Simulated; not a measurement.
# LiF (Fm-3m): V_F-H, q = +1

Wanted: the geometry of V_F-H at charge +1 in LiF (Fm-3m), and the states that it brings. We take a cell of 54 host atoms with 1 F taken out and 1 H put in.

Main program and level: unnamed code; plane-wave PAW DFT, PBEsol; relaxation and single points of a defect supercell at fixed charge in a uniform background.

### 1. Starting point

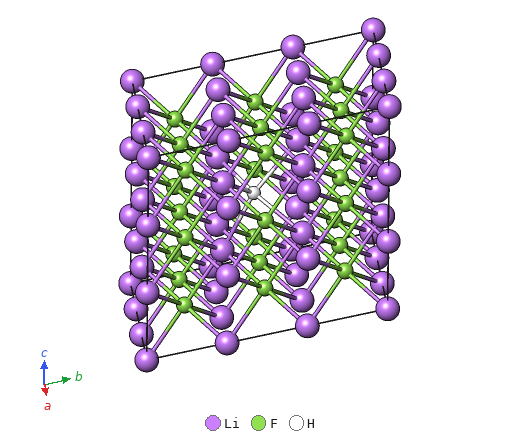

Start, viewed slightly off an axis; lithium purple, fluorine green, hydrogen white. Bonds to atoms that aren't drawn are left out. Some periodic images of atoms are drawn too.

The cell holds 54 atoms: 27 Li, 26 F and 1 H. Cell: a = 8.499 Å, b = 8.499 Å, c = 8.499 Å, α = 60.0°, β = 60.0°, γ = 60.0°. It derives from LiF (space group Fm-3m). Nearest the centre at fractional (0.500, 0.500, 0.500): H54 at 0.34 Å, Li28 at 2.00 Å, Li34 at 2.00 Å, Li32 at 2.00 Å, Li44 at 2.00 Å, Li46 at 2.00 Å, Li50 at 2.00 Å, F12 at 2.83 Å. The cell carries charge +1.

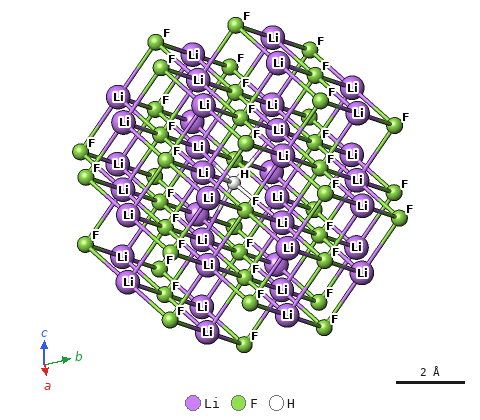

The atoms within 5 Å of the centre.

Coordinates:

```xyz
54
Lattice="0.0000 6.0099 6.0099 6.0099 0.0000 6.0099 6.0099 6.0099 0.0000" Properties=species:S:1:pos:R:3 pbc="T T T"
Li    0.0000    0.0000    0.0000
F     2.0033    2.0033    2.0033
Li    2.0033    2.0033    0.0000
F     4.0066    4.0066    2.0033
Li    4.0066    4.0066    0.0000
F     6.0099    6.0099    2.0033
Li    2.0033    0.0000    2.0033
F     4.0066    2.0033    4.0066
Li    4.0066    2.0033    2.0033
F     6.0099    4.0066    4.0066
Li    6.0099    4.0066    2.0033
F     8.0132    6.0099    4.0066
Li    4.0066    0.0000    4.0066
F     6.0099    2.0033    6.0099
Li    6.0099    2.0033    4.0066
F     8.0132    4.0066    6.0099
Li    8.0132    4.0066    4.0066
F    10.0165    6.0099    6.0099
Li    0.0000    2.0033    2.0033
F     2.0033    4.0066    4.0066
Li    2.0033    4.0066    2.0033
F     4.0066    6.0099    4.0066
Li    4.0066    6.0099    2.0033
F     6.0099    8.0132    4.0066
Li    2.0033    2.0033    4.0066
F     4.0066    4.0066    6.0099
Li    4.0066    4.0066    4.0066
Li    6.0099    6.0099    4.0066
F     8.0132    8.0132    6.0099
Li    4.0066    2.0033    6.0099
F     6.0099    4.0066    8.0132
Li    6.0099    4.0066    6.0099
F     8.0132    6.0099    8.0132
Li    8.0132    6.0099    6.0099
F    10.0165    8.0132    8.0132
Li    0.0000    4.0066    4.0066
F     2.0033    6.0099    6.0099
Li    2.0033    6.0099    4.0066
F     4.0066    8.0132    6.0099
Li    4.0066    8.0132    4.0066
F     6.0099   10.0165    6.0099
Li    2.0033    4.0066    6.0099
F     4.0066    6.0099    8.0132
Li    4.0066    6.0099    6.0099
F     6.0099    8.0132    8.0132
Li    6.0099    8.0132    6.0099
F     8.0132   10.0165    8.0132
Li    4.0066    4.0066    8.0132
F     6.0099    6.0099   10.0165
Li    6.0099    6.0099    8.0132
F     8.0132    8.0132   10.0165
Li    8.0132    8.0132    8.0132
F    10.0165   10.0165   10.0165
H     6.0099    6.3452    6.0099
```

Screening for the image-charge correction: ε∞ = 2.09, ε0 = 9.46, from a response run on this crystal (DFPT, PBEsol) at that run's own cell.

The cell's shortest repeat is 8.5 Å.

The run is spin-polarised, with the moment locked to 1 μB.

### 2. Geometry, PBEsol

Random displacements of about 0.05 Å break the site symmetry at the start, so that the relaxation can reach a distorted minimum if there is one. Forces are taken at one point at (¼, ¼, ¼). The cell holds 1 electron fewer than the neutral one, with a uniform background that keeps it neutral on the whole. The electron count is odd, so at least one spin is unpaired; this run locks the moment at 1 μB.

Contents of qp1_M1.relax/input.yaml:

```yaml
crystal:
  lattice:
    - [0.0, 2.00329385, 2.00329385]
    - [2.00329385, 0.0, 2.00329385]
    - [2.00329385, 2.00329385, 0.0]
  atoms:
    - { symbol: Li, position: [0.0, 0.0, 0.0] }
    - { symbol: F, position: [0.5, 0.5, 0.5] }
  supercell: [3, 3, 3]
  defects:
    - { vacancy: 27 }
    - { interstitial: { symbol: H, position: [0.527894, 0.472106, 0.527894] } }
total_charge: 1
basis:
  ecutwfc: 420
  xc_grid: 2
hamiltonian:
  xc: pbesol
  pseudopotentials: { kind: paw, paw: { folder: soft_1 }, xc_functional: pbe }
kpoints:
  mp_grid: { grid: [1, 1, 1], shift: [0.25, 0.25, 0.25] }
magnetization:
  spin_polarized: true
  initial_magnetization: 1
  spin_locking: { lock_magnetization: hard }
scf:
  occupations: { method: fixed }
  max_iter: 60
output:
  forces: true
  charged_corrections:
    epsilon: 2.09
    static_epsilon: 9.46
    defect_position: [0.5, 0.5, 0.5]
relax:
  f_tol: 0.02
  max_steps: 80
  random_displacement: { amplitude: 0.05, seed: 5177 }
checkpoint:
  write: "../qp1_M1.relax.run"
  compress: false
  write_wavefunctions: true
  write_every: 100000
```

Started as:

```console
> dft run input.yaml --threads 4 --pin off --max-ram 7536MiB --backend cpu --events-out ev --progress --plain --runs-dir out
```

Numbers of over 12 decimals in the logs are rounded to 6 here.

Output:

```text
[... repeated set-up lines and file paths are left out, and long positions are rounded to six places ...]
Engine: dft, aarch64-unknown-linux-gnu
Pseudopotentials: kind: paw
Pseudopotential: Li, paw, valence charge 3, recommended cutoff 420 eV (normal), soft_1/Li.paw
Pseudopotential: F, paw, valence charge 7, recommended cutoff 420 eV (normal), soft_1/F.paw
Pseudopotential: H, paw, valence charge 1, recommended cutoff 420 eV (normal), soft_1/H.paw
Functional definition: PBEsol
  exchange = pbesol_x
  correlation = pbesol_c
Crystal: 54 atoms, lattice volume = 434.138 Å³
Basis set: ecut = 420 eV, 8441 PW (Γ), exchange–correlation on 120×120×120 points (8 copies of the dense FFT grid, shifted against one another)
Bands: 186, of which v1, the nominal top of the filled ones, is band 132 counted from 1 (131 counted from 0)
Symmetry: 1 space group operations
k-points: 1
Non-local potential: Li, projectors of the file, l = 0: 3, l = 1: 2, l = 2: 1
Non-local potential: F, projectors of the file, l = 0: 2, l = 1: 2, l = 2: 1
Non-local potential: H, projectors of the file, l = 0: 2, l = 1: 1
PAW form: soft (Blöchl's): semilocal exchange-correlation on the pseudo side does not see the compensation charge
PAW frozen core: F, regenerated for the run's functional, and the local potential with it (the file was generated under x = pbe(κ = 0.804, μ = 0.219515), c = pbe(β = 0.066725))
PAW one-centre angular grid: Li, 110 points (default); XC on 64 Gauss nodes
PAW one-centre angular grid: F, 110 points (default); XC on 64 Gauss nodes
PAW one-centre angular grid: H, 110 points (default); XC on 64 Gauss nodes
Initial density: superposition of atomic densities (chi_scale 0.1, normalization cell, long waves kept (reshape's long-wave potential 0.35 eV rms))
Starting moments: Σ|m| = 1 μB on 54 of 54 sites
Initial wavefunctions: pseudopotential atomic-orbital guess
Functional: x = pbesol(κ = 0.804, μ = 0.123457), c = pbesol(β = 0.046)
SCF iter   1: F=—  HF=-26389.414092 eV  |F-HF|=—  |Δ(HF+E_count)|=         —  Δρ=3.78e-2 (↑3.09e-2 ↓3.78e-2)  dr2=1.41e1  dr2_m=1.81e-1  M=1.000 μB ∫|m|=1.022 μB  β_m=0.30  ethr=3.10e-3  ⟨swp⟩=4.0  Hψ=1177  notcnv=0  defer=100
preconditioner: auto → Resta (q_TF=auto, 2.510 Å⁻¹)  ε∞=2.8  [insulator: Δε(μ)=0.039 eV  Ē_g=19.299 eV  n_scr=112 (ndim 8)  ℏωp=25.8 eV  f_vac=0.000  ε∞_Penn≈2.8]
spin=Collinear: Resta preconditioning applied to the charge; magnetization (m = ρ↑ − ρ↓) channel mixes plain (no charge-response kernel on spin).
SCF iter   2: F=—  HF=-26389.388518 eV  |F-HF|=—  |Δ(HF+E_count)|=   2.56e-2  Δρ=2.54e-2 (↑2.15e-2 ↓2.54e-2)  dr2=4.76e0  dr2_m=1.97e-1  M=1.000 μB ∫|m|=1.047 μB  β_m=0.42  ethr=3.10e-3  ⟨swp⟩=2.0  Hψ=396  notcnv=0  defer=101
SCF iter   3: F=—  HF=-26390.763233 eV  |F-HF|=—  |Δ(HF+E_count)|=    1.37e0  Δρ=1.53e-2 (↑1.32e-2 ↓1.53e-2)  dr2=1.81e0  dr2_m=1.02e-1  M=1.000 μB ∫|m|=1.042 μB  β_m=0.69  ethr=1.81e-3  ⟨swp⟩=2.0  Hψ=394  notcnv=0  defer=103
SCF iter   4: F=—  HF=-26391.453122 eV  |F-HF|=—  |Δ(HF+E_count)|=   6.90e-1  Δρ=8.14e-3 (↑6.55e-3 ↓8.14e-3)  dr2=5.51e-1  dr2_m=8.07e-3  M=1.000 μB ∫|m|=1.042 μB  β_m=0.59  ethr=6.88e-4  ⟨swp⟩=2.5  Hψ=460  notcnv=0  defer=104
SCF iter   5: F=—  HF=-26391.348304 eV  |F-HF|=—  |Δ(HF+E_count)|=   1.05e-1  Δρ=1.33e-3 (↑1.25e-3 ↓1.33e-3)  dr2=2.13e-2  dr2_m=7.40e-4  M=1.000 μB ∫|m|=1.043 μB  β_m=0.65  ethr=2.10e-4  ⟨swp⟩=2.0  Hψ=543  notcnv=0  defer=105
SCF iter   6: F=—  HF=-26391.355113 eV  |F-HF|=—  |Δ(HF+E_count)|=   6.81e-3  Δρ=7.47e-4 (↑6.66e-4 ↓7.47e-4)  dr2=6.09e-3  dr2_m=1.27e-4  M=1.000 μB ∫|m|=1.042 μB  β_m=0.64  ethr=8.08e-6  ⟨swp⟩=2.0  Hψ=543  notcnv=0  defer=105
SCF iter   7: F=—  HF=-26391.356641 eV  |F-HF|=—  |Δ(HF+E_count)|=   1.53e-3  Δρ=2.24e-4 (↑1.34e-4 ↓2.24e-4)  dr2=3.39e-4  dr2_m=3.42e-5  M=1.000 μB ∫|m|=1.041 μB  β_m=0.73  ethr=2.31e-6  ⟨swp⟩=2.0  Hψ=485  notcnv=0  defer=105
SCF iter   8: F=—  HF=-26391.356777 eV  |F-HF|=—  |Δ(HF+E_count)|=   1.36e-4  Δρ=9.90e-5 (↑7.29e-5 ↓9.90e-5)  dr2=7.54e-5  dr2_m=4.86e-6  M=1.000 μB ∫|m|=1.042 μB  β_m=0.70  ethr=1.29e-7  ⟨swp⟩=2.0  Hψ=476  notcnv=0  defer=105
SCF iter   9: F=—  HF=-26391.356774 eV  |F-HF|=—  |Δ(HF+E_count)|=   2.82e-6  Δρ=3.74e-5 (↑2.37e-5 ↓3.74e-5)  dr2=1.09e-5  dr2_m=1.08e-6  M=1.000 μB ∫|m|=1.042 μB  β_m=0.67  ethr=2.87e-8  ⟨swp⟩=2.0  Hψ=475  notcnv=0  defer=105
SCF iter  10: F=—  HF=-26391.356774 eV  |F-HF|=—  |Δ(HF+E_count)|=   7.44e-9  Δρ=1.21e-5 (↑1.08e-5 ↓1.21e-5)  dr2=1.38e-6  dr2_m=1.05e-7  M=1.000 μB ∫|m|=1.042 μB  β_m=0.66  ethr=3.80e-9  ⟨swp⟩=3.0  Hψ=800  notcnv=0
SCF iter  11: F=-26391.356774 eV  HF=-26391.356774 eV  |F-HF|=3.79e-8  |Δ(HF+E_count)|=   1.04e-7  Δρ=4.71e-6 (↑4.44e-6 ↓4.71e-6)  dr2=2.10e-7  dr2_m=1.97e-8  M=1.000 μB ∫|m|=1.042 μB  ethr=5.26e-10  ⟨swp⟩=2.0  Hψ=643  notcnv=0
SCF 1 converged in 11 iterations: F = -26391.356774 eV  dr2 = 2.10e-7
  greatest PAW one-centre occupation: 1.000 electrons in one spin orbital (limit 2), on the Li atom at site 45 (counted from 0), in its partial waves of l = 0
relax step   1: F+E_penalty+E_count = -26391.35677429 eV  Δ(F+E_penalty+E_count) = +0.000e0 eV  max|allowed force component| = 1.965e0 eV/Å  Δτ_max = 0.0000 Å  (11 SCF iters, dr2 threshold 1.00e-5 eV, accepted)
[... the SCF cycles and remarks between the steps are left out from here to the last step ...]
relax step   2: F+E_penalty+E_count = -26392.32681153 eV  Δ(F+E_penalty+E_count) = -9.700e-1 eV  max|allowed force component| = 1.079e0 eV/Å  Δτ_max = 0.1324 Å  (6 SCF iters, dr2 threshold 1.00e-4 eV, accepted)
relax step   3: F+E_penalty+E_count = -26392.73247672 eV  Δ(F+E_penalty+E_count) = -4.057e-1 eV  max|allowed force component| = 1.496e-1 eV/Å  Δτ_max = 0.2000 Å  (6 SCF iters, dr2 threshold 7.27e-5 eV, accepted)
relax step   4: F+E_penalty+E_count = -26392.74997107 eV  Δ(F+E_penalty+E_count) = -1.749e-2 eV  max|allowed force component| = 9.069e-3 eV/Å  Δτ_max = 0.0676 Å  (7 SCF iters, dr2 threshold 1.40e-6 eV, accepted)
iter 1 solved again at ethr=1.42e-10 eV; its pass at ethr=3.10e-3 eV (dr2=3.73e-7 eV) is discarded
SCF iter   1: F=—  HF=-26392.749971 eV  |F-HF|=—  |Δ(HF+E_count)|=         —  Δρ=5.54e-6 (↑4.89e-6 ↓5.54e-6)  dr2=3.72e-7  dr2_m=1.59e-8  M=1.000 μB ∫|m|=1.030 μB  β_m=0.30  ethr=1.42e-10  ⟨swp⟩=1.0  Hψ=904  notcnv=0  defer=96
SCF iter   2: F=—  HF=-26392.749971 eV  |F-HF|=—  |Δ(HF+E_count)|=   8.80e-8  Δρ=3.29e-6 (↑3.07e-6 ↓3.29e-6)  dr2=1.73e-7  dr2_m=1.00e-8  M=1.000 μB ∫|m|=1.030 μB  β_m=0.53  ethr=1.41e-10  ⟨swp⟩=2.0  Hψ=391  notcnv=0  defer=96
iter 3 did not close the SCF: its close was put off for a magnetic moment that had not settled (scf_convergence_deferred on its scf_iter line)
SCF iter   3: F=-26392.749971 eV  HF=-26392.749971 eV  |F-HF|=2.65e-8  |Δ(HF+E_count)|=   1.67e-7  Δρ=1.43e-6 (↑1.43e-6 ↓1.37e-6)  dr2=4.01e-8  dr2_m=2.06e-9  M=1.000 μB ∫|m|=1.030 μB  β_m=0.68  ethr=3.80e-11  ⟨swp⟩=3.0  Hψ=786  notcnv=0
SCF iter   4: F=-26392.749971 eV  HF=-26392.749971 eV  |F-HF|=5.75e-10  |Δ(HF+E_count)|=   3.82e-8  Δρ=2.57e-7 (↑1.91e-7 ↓2.57e-7)  dr2=3.74e-10  dr2_m=4.87e-11  M=1.000 μB ∫|m|=1.030 μB  ethr=1.53e-11  ⟨swp⟩=1.0  Hψ=910  notcnv=0
SCF 5 converged in 4 iterations: F = -26392.749971 eV  dr2 = 3.74e-10
relax step   5: F+E_penalty+E_count = -26392.74997123 eV  Δ(F+E_penalty+E_count) = -1.572e-7 eV  max|allowed force component| = 9.091e-3 eV/Å  Δτ_max = 0.0000 Å  (4 SCF iters, accepted)
NSCF: frozen V_eff on 1 k-points
the band table was solved once a step of the walk had ended and its energy, with any forces and stress, was formed, with the checks that follow a solve (1797 applications of the Hamiltonian). They found nothing against the state; [...]
SCF converged after 4 iterations
Magnetization: 1.0000 μB (132.0000 up, 131.0000 down)
Absolute magnetization: 1.0286 μB (∫|ρ↑−ρ↓|, with the PAW one-centre terms)
Spin contamination: 0.0013 ħ² per cell (⟨S²⟩ above its minimum at these occupations)
Per-site moments (μB) at R_I (Å): [(1.906265406431241e-5, 0.814399), (-1.2292242774555473e-5, 0.824560), (0.000254504, 0.824560), [... 51 left out ...]
Free energy (F): -26392.749971 eV
Harris-Foulkes:  -26392.749971 eV  (|F-HF|=5.75e-10)
Internal energy: -26392.749971 eV  (E = F + TS)
E sigma→0 (E₀):  -26392.749971 eV
Fermi energy:    0.869277 (↑ 0.864046, ↓ 0.869277) eV
--- Per-component energies (eV) ---
  E_band       = -3126.433243
  E_kinetic    = 5627.722868
  E_local      = -17437.574286  (includes V_loc(G=0)·N_el)
  E_nonlocal   = 1751.661014
  E_hartree    = 6083.873076
  E_xc         = -2241.929893
  E_vxc        = -2896.295974  (∫ρ·V_xc dr)
  E_paw        = -5765.656971  (= ΣΔE_a)
  E_vpaw       = -2339.719258  (= ΣTr[D̂ρ^β])
  E_aug_tail   = 0.025166  (compensation charges beyond the density's cutoff)
  E_ewald      = -14411.974454
  E_core_change = 1.103509  (= ΣΔE_core)
  E_smearing   = -0.000000  (= −TS)
  E_closure    = -0.000000  (closes the sum)
  E_deformation_potential = 15.646031  (in the stress; not in F)
  Σ components = -26392.749971   (vs F -26392.749971, Δ=0.00e0)
--- Forces (eV/Å), atoms counted from 1 ---
  atom   1  Li    -0.00116954    -0.00089905     0.00082906
  atom   2  F      0.00019371    -0.00117756    -0.00100398
  [... 7 atoms left out ...]
  atom  10  F     -0.00044248     0.00541421     0.00623701
  [... 13 atoms left out ...]
  atom  24  F      0.00105098    -0.00664574     0.00579260
  [... 3 atoms left out ...]
  atom  28  Li    -0.00018332     0.00291495    -0.00122551
  [... 2 atoms left out ...]
  atom  31  F     -0.00005650     0.00501449    -0.00520501
  atom  32  Li     0.00097267    -0.00006292     0.00011790
  [... 1 atom left out ...]
  atom  34  Li    -0.00028456    -0.00083933     0.00230284
  [... 9 atoms left out ...]
  atom  44  Li    -0.00058195     0.00113286     0.00208446
  [... 1 atom left out ...]
  atom  46  Li    -0.00042332     0.00117050    -0.00243345
  [... 3 atoms left out ...]
  atom  50  Li    -0.00071793    -0.00286887    -0.00085699
  [... 3 atoms left out ...]
  atom  54  H     -0.00111537    -0.00587708    -0.00087382
  max |Σ_I F_I| component: 1.64e-5 eV/Å
--- Charged-cell corrections in eV (Makov–Payne, q = +1.000 e, ε = 9.460) ---
  F (periodic)     = -26392.749971  (uncorrected; the corrections below are reported, never added to it)
  E_corr1          = +0.290309  (monopole, q²α_M/2εL)
  F Makov-Payne    = -26392.459662  (F + E_corr1; no measured alignment; for a localised charge, not one spread in a band: unchecked)
  no potential alignment in this run, which stands beside a crystal: run the host's input off dft write-host-input, and read the two finished runs by dft place-levels (neither reads a slab, a wire or a sheet, whose cell leaves a vacuum)
--- Band table (eV) ---
  k-point 0 ↑: bands = ["-39.3440", "-39.3335", "-39.3318", "-39.3315", [... 178 left out ...] "18.3169", "18.3179", "18.3885", "18.3901"]
  k-point 0 ↓: bands = ["-39.3422", "-39.3318", "-39.3301", "-39.3298", [... 178 left out ...] "18.4087", "18.4094", "18.5300", "18.5324"]
--- Relaxed structure (5 steps of the walk, 5 accepted, 0 SCFs on fresh bases) ---
  F+E_penalty+E_count = -26392.74997123 eV   max|allowed force component| = 9.091e-3 eV/Å
  atoms:
    - { symbol: Li, position: [-3.1478722790362758e-6, -0.000729, 0.001415] }
    - { symbol: F, position: [0.166381, 0.165557, 0.167720] }
    [... 7 atoms left out ...]
    - { symbol: F, position: [0.172825, 0.499232, 0.501352] }
    [... 13 atoms left out ...]
    - { symbol: F, position: [0.500035, 0.171909, 0.828722] }
    [... 3 atoms left out ...]
    - { symbol: Li, position: [0.316457, 0.315834, 0.684776] }
    [... 2 atoms left out ...]
    - { symbol: F, position: [0.500066, 0.826524, 0.174078] }
    - { symbol: Li, position: [0.316678, 0.682639, 0.317851] }
    [... 1 atom left out ...]
    - { symbol: Li, position: [0.316420, 0.682724, 0.685032] }
    [... 9 atoms left out ...]
    - { symbol: Li, position: [0.683400, 0.315750, 0.317856] }
    [... 1 atom left out ...]
    - { symbol: Li, position: [0.683631, 0.315716, 0.684943] }
    [... 3 atoms left out ...]
    - { symbol: Li, position: [0.683590, 0.682813, 0.317901] }
    [... 3 atoms left out ...]
    - { symbol: H, position: [0.500881, 0.498714, 0.502257] }
```

Wall time 31 s (4 threads of Arm Neoverse V2, shared host); peak memory 1.2 GiB; 2 min of CPU time.

Relaxation path:

| step | energy less that of the first step (eV) | largest force component (eV/Å) |
| --- | --- | --- |
| 1 | 0.0000 | 1.9653 |
| 2 | -0.9700 | 1.0787 |
| 3 | -1.3757 | 0.1496 |
| 4 | -1.3932 | 0.0091 |
| 5 | -1.3932 | 0.0091 |

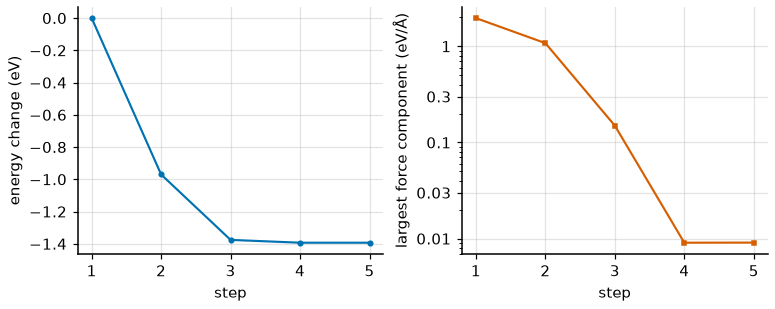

Energy and largest force along the relaxation.

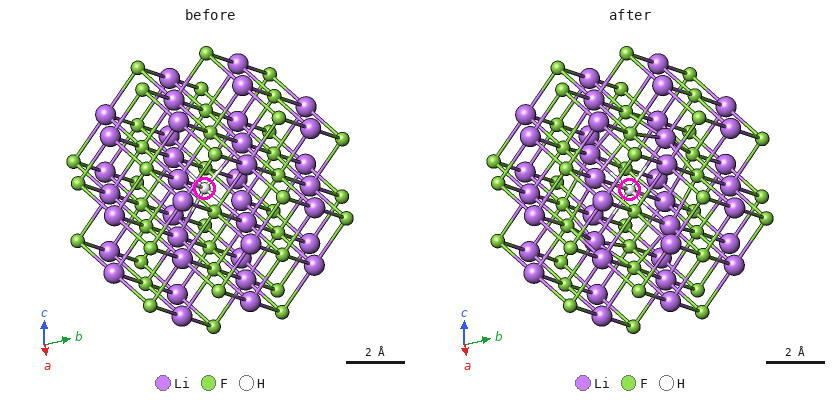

Before and after: the atoms that start within 5 Å of the centre. H54, which moves most, is ringed if it is among them.

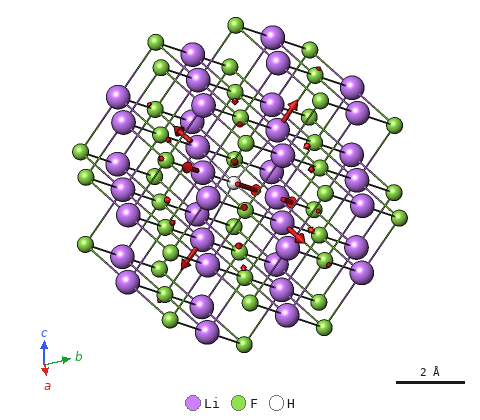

Displacements in the relaxation from the typed sites near the centre, exaggerated, the mean shift taken out; the longest in the cell stands for 0.32 Å.

The atoms that moved most (Å, from the sites as typed, ahead of the random displacement, the mean shift of all atoms taken out):

| atom | dx | dy | dz | length |
| --- | --- | --- | --- | --- |
| H54 | 0.002 | -0.319 | 0.002 | 0.319 |
| Li46 | 0.000 | 0.210 | 0.000 | 0.210 |
| Li50 | 0.000 | 0.007 | 0.203 | 0.203 |
| Li34 | 0.203 | 0.006 | -0.001 | 0.203 |
| Li44 | -0.203 | 0.005 | -0.001 | 0.203 |
| Li28 | 0.000 | 0.005 | -0.202 | 0.202 |
| Li32 | -0.001 | -0.195 | 0.000 | 0.195 |
| F10 | 0.000 | 0.043 | 0.037 | 0.056 |

The largest force component ends at 0.0091 eV/Å, within the tolerance of 0.02 eV/Å. The energy fell by 1.39 eV, counted from the randomly displaced start.

The atoms nearest to the centre after the run:

| atom | distance (Å) |
| --- | --- |
| H54 | 0.020 |
| Li32 | 2.196 |
| Li44 | 2.202 |
| Li50 | 2.202 |
| Li28 | 2.210 |
| Li34 | 2.210 |
| Li46 | 2.215 |
| F31 | 2.773 |
| F26 | 2.774 |
| F43 | 2.777 |
| F10 | 2.778 |
| F16 | 2.778 |
| F22 | 2.781 |
| F33 | 2.782 |
| F45 | 2.784 |
| F39 | 2.786 |

Neighbours of the added atoms: H54: Li46 2.20, Li34 2.20, Li50 2.20 Å.

[end of part 1 of 2]

[Logs are printed without paths, hosts, clocks, repeated set-up lines and the standing remarks that a program may print on its own settings, such as how far it seeks lower states.]

[Hosts, paths, dates, database ids (printed as entryN), source tags and the programs' standing remarks are cut or masked in the printed files.]

[A defect's name tells the site on which it was built; relaxed atoms can leave that site.]

[For some hosts the program warned that the k-mesh of the response run may be too coarse for force constants and the static dielectric constant; such warnings are not shown here.]
